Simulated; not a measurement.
# Thermal expansion of Ag

Silver (Ag) in the cubic space group Fm3̄m; a = 4.055 Å. Computed with PBEsol phonons from the program in the quasi-harmonic approximation.

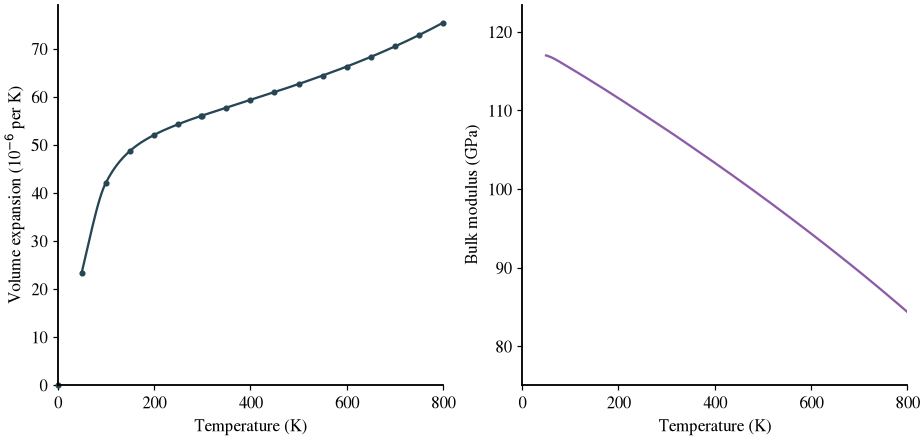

At 300 K the volume grows by 56.1 × 10⁻⁶ per kelvin, which is 18.7 × 10⁻⁶ for a length. The bulk modulus falls from 117 GPa near 0 K to 84 GPa at 800 K. These are quasi-harmonic values: phonons at several volumes, no other anharmonic effects.

The run (DFPT phonons and thermal expansion, PBEsol, Ag, 1 atom, k-mesh 20×20×20, cutoff 487.2 eV, q-mesh 4×4×4) took 24 min on 8 threads of Arm Neoverse V1, shared host.
